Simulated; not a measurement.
GaN: single-point calculation

System: GaN (I-4m2, 4 atoms in the cell).
Method: DFT PBE, scalar-relativistic, plane waves, PAW, PAW set soft_1, no spin polarisation.

The structure derives from a Materials Project entry. Figures and captions count atoms from 1; the log counts them from 0 in places.

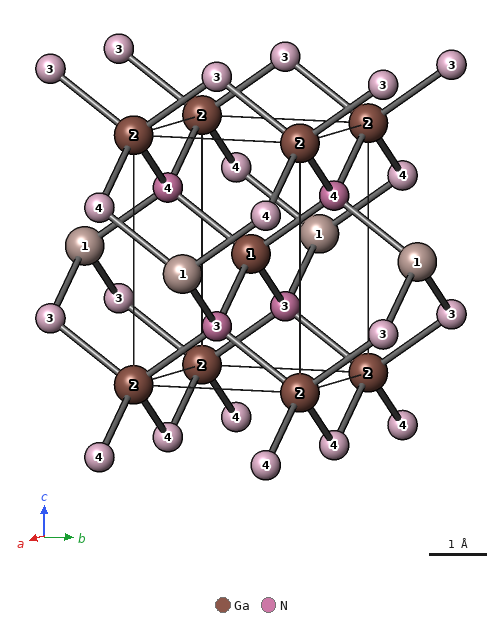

Fig. 1: The structure as given in the input (ball-and-stick view of the cell of the calculation, seen slightly off an axis; neighbours outside the cell are drawn fainter; atoms are numbered from 1 in the order of the input). Near neighbours in the crystal (not all of them lie inside the picture): Ga has 4 N at 1.95 Å; N has 4 Ga at 1.95 Å.

### Input
```yaml
crystal:
  lattice:
    - [0.0, -2.2743528144, -2.244103922]
    - [0.0, 2.2743528144, -2.244103922]
    - [4.4882078439, 0.0, 0.0]
  atoms:
    - { symbol: Ga, position: [0.5, 0.5, 0.5] }
    - { symbol: Ga, position: [0.0, 0.0, 0.0] }
    - { symbol: "N", position: [0.0, 0.5, 0.25] }
    - { symbol: "N", position: [0.5, 0.0, 0.75] }
basis:
  ecutwfc: 520.0
kpoints:
  mp_grid: { grid: [8, 8, 6] }
hamiltonian:
  xc: pbe
  pseudopotentials: { kind: paw, paw: { folder: soft_1 } }
scf:
  occupations: { method: gaussian, width: 0.05 }
output:
  forces: true
  stress: true
  eigenvalues: true
  write_density: true
  write_potential: true
  elf: true
  volumetric_format: npy
```

Run as:
```bash
dft run input.yaml --threads 1 --pin off --max-ram 2048MiB --backend cpu --events-out ev --progress --plain --runs-dir out
```

### Output
```
Engine: dft, aarch64-unknown-linux-gnu
Pseudopotentials: kind: paw
Pseudopotential: Ga, paw, valence charge 13, recommended cutoff 420 eV (normal), [file]
Pseudopotential: N, paw, valence charge 5, recommended cutoff 420 eV (normal), [file]
Functional definition: PBE
  parameter kappa = 0.804
  parameter beta = 0.06672455060314922
  exchange = pbe_x(kappa = kappa, mu = beta*pi^2/3)
  correlation = pbe_c(beta = beta)
Crystal: 4 atoms, lattice volume = 45.815 Å³
Basis set: ecut = 520 eV, 1237 PW (Γ), exchange–correlation on 48×48×72 points (8 copies of the dense FFT grid, shifted against one another)
Bands: 22, of which v1, the nominal top of the filled ones, is band 18 counted from 1 (17 counted from 0)
Symmetry: 8 space group operations
Space group: I-4m2 (ITA 119), of the structure as read, at distance tolerance 3.6e-5 Å
k-points: 84 of 384 (time reversal used)
Non-local potential: Ga, projectors of the file, l = 0: 2, l = 1: 2, l = 2: 3, l = 3: 1
Non-local potential: N, projectors of the file, l = 0: 2, l = 1: 2, l = 2: 1
PAW form: soft (Blöchl's): semilocal exchange-correlation on the pseudo side does not see the compensation charge
PAW one-centre angular grid: Ga, 590 points (default); XC on 64 Gauss nodes
PAW one-centre angular grid: N, 110 points (default); XC on 64 Gauss nodes
Initial density: superposition of atomic densities (chi_scale 0.1, normalization cell, long waves kept (reshape's long-wave potential 0.00 eV rms))
Initial wavefunctions: pseudopotential atomic-orbital guess
Functional: x = pbe(κ = 0.804, μ = 0.2195149727645171), c = pbe(β = 0.06672455060314922)
SCF iter   1: F=—  HF=-8337.169353 eV  |F-HF|=—  |Δ(HF+E_count)|=         —  Δρ=1.12e-1  dr2=5.03e0  ethr=3.10e-3  ⟨swp⟩=4.7  Hψ=7302  notcnv=0
preconditioner: auto → none  [insulator: Δε(μ)=2.537 eV  Ē_g=16.806 eV  σ=0.050 eV  W_gap=1.00  n_scr=14 (ndim 8)  ℏωp=32.9 eV  f_vac=0.000  D(μ)=0.00/eV (n_scr^D=0)  ε∞_Penn≈4.8]
SCF iter   2: F=—  HF=-8335.877520 eV  |F-HF|=—  |Δ(HF+E_count)|=    1.29e0  Δρ=3.82e-2  dr2=3.84e-1  ethr=3.10e-3  ⟨swp⟩=2.3  Hψ=4375  notcnv=0
SCF iter   3: F=—  HF=-8335.815788 eV  |F-HF|=—  |Δ(HF+E_count)|=   6.17e-2  Δρ=1.22e-2  dr2=2.59e-2  ethr=1.07e-3  ⟨swp⟩=2.3  Hψ=2780  notcnv=0
SCF iter   4: F=—  HF=-8335.816269 eV  |F-HF|=—  |Δ(HF+E_count)|=   4.80e-4  Δρ=2.92e-3  dr2=2.70e-3  ethr=7.19e-5  ⟨swp⟩=2.0  Hψ=3675  notcnv=0
SCF iter   5: F=—  HF=-8335.813112 eV  |F-HF|=—  |Δ(HF+E_count)|=   3.16e-3  Δρ=3.07e-4  dr2=1.65e-5  ethr=7.50e-6  ⟨swp⟩=2.0  Hψ=3694  notcnv=0
SCF iter   6: F=—  HF=-8335.813216 eV  |F-HF|=—  |Δ(HF+E_count)|=   1.04e-4  Δρ=2.61e-5  dr2=1.99e-7  ethr=4.59e-8  ⟨swp⟩=2.4  Hψ=3375  notcnv=0
SCF iter   7: F=-8335.813216 eV  HF=-8335.813216 eV  |F-HF|=1.66e-9  |Δ(HF+E_count)|=   3.92e-8  Δρ=1.89e-6  dr2=7.88e-10  ethr=2.78e-10  ⟨swp⟩=8.5  Hψ=13312  notcnv=0
SCF 1 converged in 7 iterations: F = -8335.813216 eV  dr2 = 7.88e-10
  greatest PAW one-centre occupation: 0.995 electrons in one spin orbital (limit 2), on the Ga atom at site 1 (counted from 0), in its partial waves of l = 2
```

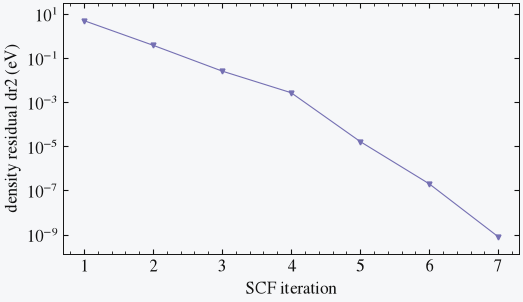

Fig. 2: Convergence of the self-consistent field: density residual dr2 against the SCF iteration. The residual falls at every step.

```
SCF converged after 7 iterations
Free energy (F): -8335.813216 eV
Harris-Foulkes:  -8335.813216 eV  (|F-HF|=1.66e-9)
Internal energy: -8335.813216 eV  (E = F + TS)
E sigma→0 (E₀):  -8335.813216 eV
Fermi energy:    10.492298 eV
--- Per-component energies (eV) ---
  E_band       = -12.126024
  E_kinetic    = 481.259163
  E_local      = -2830.408166  (includes V_loc(G=0)·N_el)
  E_nonlocal   = -108.756224
  E_hartree    = 1790.357098
  E_xc         = -244.605086
  E_vxc        = -261.835217  (∫ρ·V_xc dr)
  E_paw        = -4249.634835  (= ΣΔE_a)
  E_vpaw       = -873.099349  (= ΣTr[D̂ρ^β])
  E_aug_tail   = -0.000052  (compensation charges beyond the density's cutoff)
  E_ewald      = -3174.025115
  E_smearing   = -0.000000  (= −TS)
  E_closure    = -0.000000  (closes the sum)
  Σ components = -8335.813216   (vs F -8335.813216, Δ=0.00e0)
--- Forces (eV/Å), atoms counted from 1 ---
  atom   1  Ga     0.00000000    -0.00000000     0.00000000
  atom   2  Ga     0.00000000    -0.00000000     0.00000000
  atom   3  N      0.00000000     0.00000000    -0.00000000
  atom   4  N      0.00000000     0.00000000    -0.00000000
  max |Σ_I F_I| component: 1.26e-17 eV/Å
--- Stress (GPa, compression-positive) ---
        5.420007       0.000000       0.000000
       -0.000000       3.764889       0.000000
        0.000000       0.000000       5.428050
  P = ⅓ Tr σ = 4.8710 GPa (48.710 kbar)
--- Band table (eV; the first three rows and the last of 84) ---
  k-point 0: bands = ["-6.2992", "-5.2486", "-3.8711", "-3.8568", "-3.8568", "-3.7812", "-3.5656", "-3.5585", "-3.5470", "-3.5464", "-3.4692", "-1.8281", "3.5562", "6.8927", "6.8976", "9.5821", "9.6455", "9.6456", "11.3381", "12.9502", "16.2171", "19.9271"]
  k-point 1: bands = ["-6.1964", "-5.2761", "-3.8527", "-3.8393", "-3.8317", "-3.7676", "-3.5881", "-3.5817", "-3.5537", "-3.5416", "-3.4744", "-2.1495", "3.9918", "7.0425", "7.0552", "8.7960", "9.3602", "9.4185", "12.2184", "13.2140", "16.3151", "19.3098"]
  k-point 2: bands = ["-5.9268", "-5.3815", "-3.8009", "-3.7902", "-3.7456", "-3.7327", "-3.6480", "-3.6423", "-3.5519", "-3.5270", "-3.4887", "-2.7995", "5.0051", "7.4715", "7.4953", "7.5057", "8.7960", "8.8430", "13.4805", "13.8625", "16.5416", "18.0605"]
  k-point 83: bands = ["-5.2474", "-5.2474", "-3.7142", "-3.7142", "-3.6883", "-3.6883", "-3.5401", "-3.5401", "-3.5348", "-3.5348", "-1.5767", "-1.5767", "3.9192", "3.9192", "5.9396", "5.9396", "5.9939", "5.9939", "15.8765", "15.8765", "18.0119", "18.0119"]
```

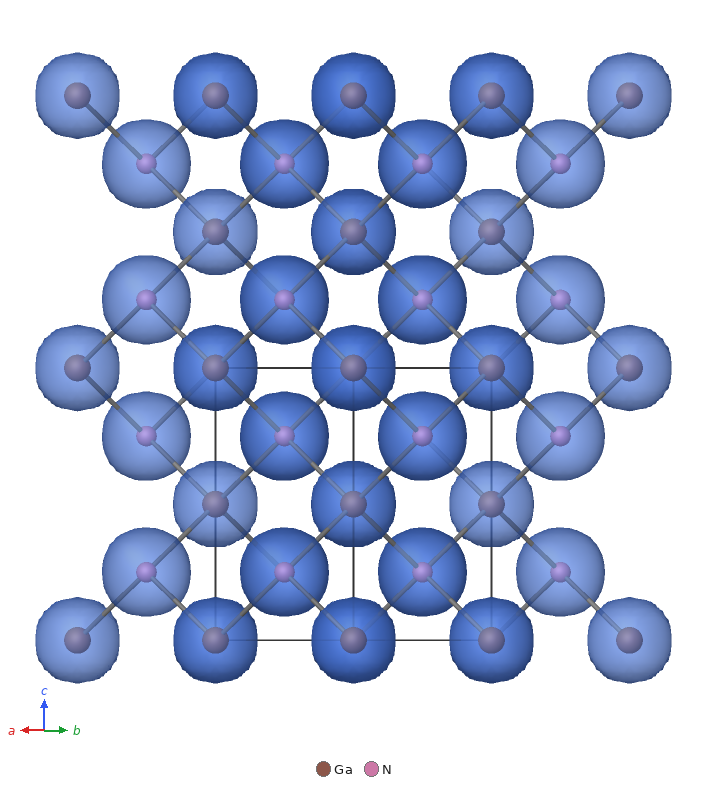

Fig. 3: Isosurface of the valence electron density at 1 e/Å³ (blue), seen along [110]. Sticks mark near contacts. The outline is the calculation cell. At this value the density breaks into separate islands; it holds about 70 % of the electrons treated as valence (semicore included). It is pinched off along the Ga–N (1.95 Å) contacts. On the grid the lowest density along these lines, outside the cores, is 0.7 e/Å³ (Ga–N, 1.95 Å). In a PAW calculation such maps are meaningful between the atoms, not at the nuclei.

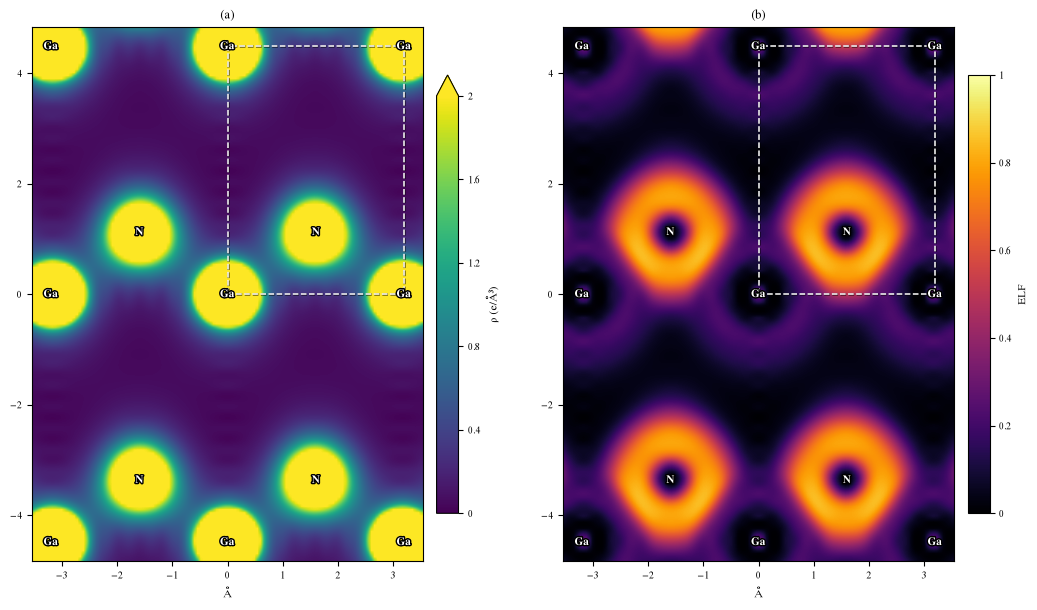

Fig. 4: (a) valence electron density; (b) electron localisation function on the (100) plane of the calculation cell. The section cuts through Ga and N sites. Ga–N (1.95 Å): ρ at the midpoint is about 0.73 e/Å³; the ELF is about 0.45 at the midpoint. Away from the nuclei the density in this plane falls to 0.01 e/Å³ at its lowest.

### Summary

| quantity | value |
| --- | --- |
| outcome | converged |
| space group (tolerance 0.01 Å) | I-4m2 (119) |
| electrons treated | 36 |
| free energy | −8335.8132 eV |
| Fermi energy | 10.492 eV |
| gap on the k-point mesh | 1.69 eV |
| pressure | 4.87 GPa |
| largest force (length of the vector) | under 0.001 eV/Å |
| hardware | 1 thread of Arm Neoverse N1, 98 GiB of memory available, shared host |
| wall time | 24 s |
| peak memory | 0.37 GiB |
